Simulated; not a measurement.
# WS₂: the dielectric function

Tungstenite (WS₂) in the hexagonal space group P6₃/mmc; a = 3.180 Å and c = 12.500 Å. The run used PBE, from independent transitions between the bands, on a mesh of 9 × 9 × 2 k-points, with Gaussian lines of 0.17 eV full width.

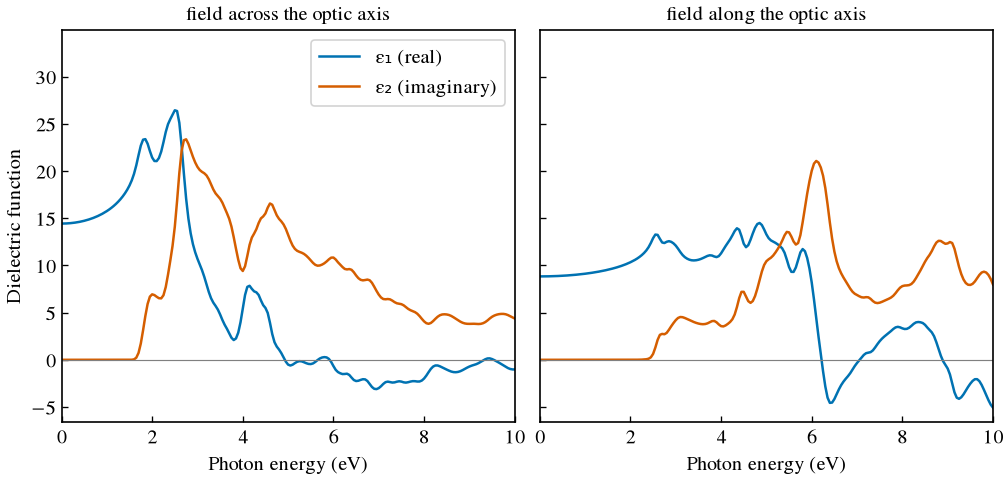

With the ions held still, the dielectric constant at zero frequency is 14.43 with the field across the optic axis; its root, 3.80, is the refractive index between the lattice vibrations and the gap. ε₂ is largest at 2.8 eV, where it reaches 23.4, with a further clear peak at 4.6 eV. ε₁ first turns negative at 4.9 eV. With the field along the optic axis, ε₁ starts from 8.84 (an index of 2.97). ε₂ is largest at 6.1 eV, where it reaches 21.1, with further clear peaks at 5.5, 8.8 and 9.8 eV. ε₁ first turns negative at 6.2 eV. The smallest vertical gap on the mesh is 1.74 eV.

Weak waves in the curves can still stem from the k-mesh. Local fields are left out. The smallest gap of all, 1.14 eV on the mesh, is indirect; the weak absorption that sets in there needs phonons and is missing here. Two errors of the gap work against each other: PBE as a rule makes it too small, and leaving out spin–orbit coupling, which is sizeable for W, as a rule makes it too large.

Unless a measurement is named, the values are calculated.

Run time: 57 s on 4 threads of Arm Neoverse V1, shared host (SCF and optical response, PBE, WS2, 6 atoms, k-mesh 9×9×2, cutoff 420 eV, dense mesh 9×9×2).
